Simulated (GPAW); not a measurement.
# The Mg K edge of MgSe

MgSe, hexagonal, space group P6₃mc (No. 186); a = 4.221 Å and c = 6.817 Å. The nearest neighbours of the Mg atom in question are four Se at 2.57 Å. GPAW gave the spectrum, with LDA and dipole transitions into the empty bands. One of the 12 atoms of the repeated cell carries a full core hole. Each line is drawn as a Gaussian of 0.9 eV full width that widens to 3.5 eV at 25 eV.

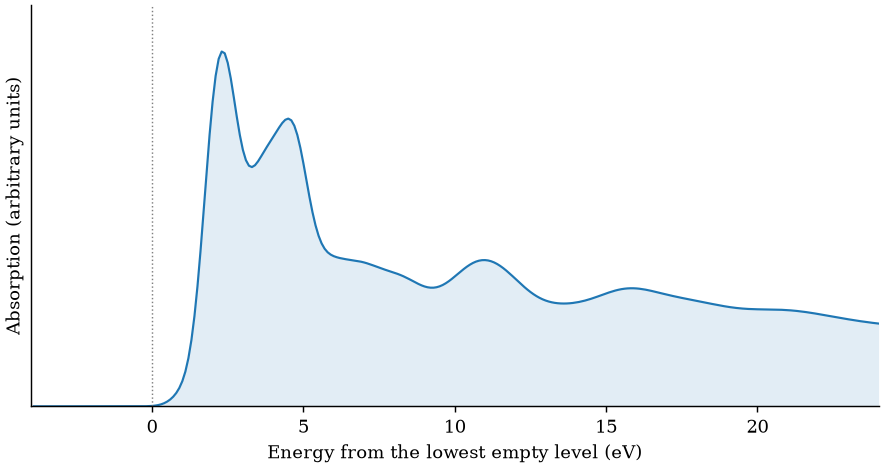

The dipole rule lets the 1s electron go into empty p states of the Mg atom alone. The strongest maximum lies 2.3 eV above the lowest empty level, with others at 4.5 eV, 11.0 eV and 15.8 eV (81 %, 41 % and 33 % of its height). The cell is small for a core hole: its images are 7.3 Å away. Part of the fall towards the end of the range may be lost weight, since the method's partial waves grow incomplete there. MgSe normally takes another structure (Fm3̄m).

Values given without a source come from calculations.

What the underlying runs cost (GPAW, LDA, MgSe, cutoff 430 eV), all on 4 MPI ranks of Arm Neoverse V2, shared host:

| run | atoms | k-mesh | spectrum's k-mesh | empty bands | core hole | wall time |
| --- | --- | --- | --- | --- | --- | --- |
| SCF | 4 | 7×7×4 | – | – | – | 24 s |
| core-level spectrum | 12 | 3×3×3 | 4×4×4 | 190 | FCH | 8 min |
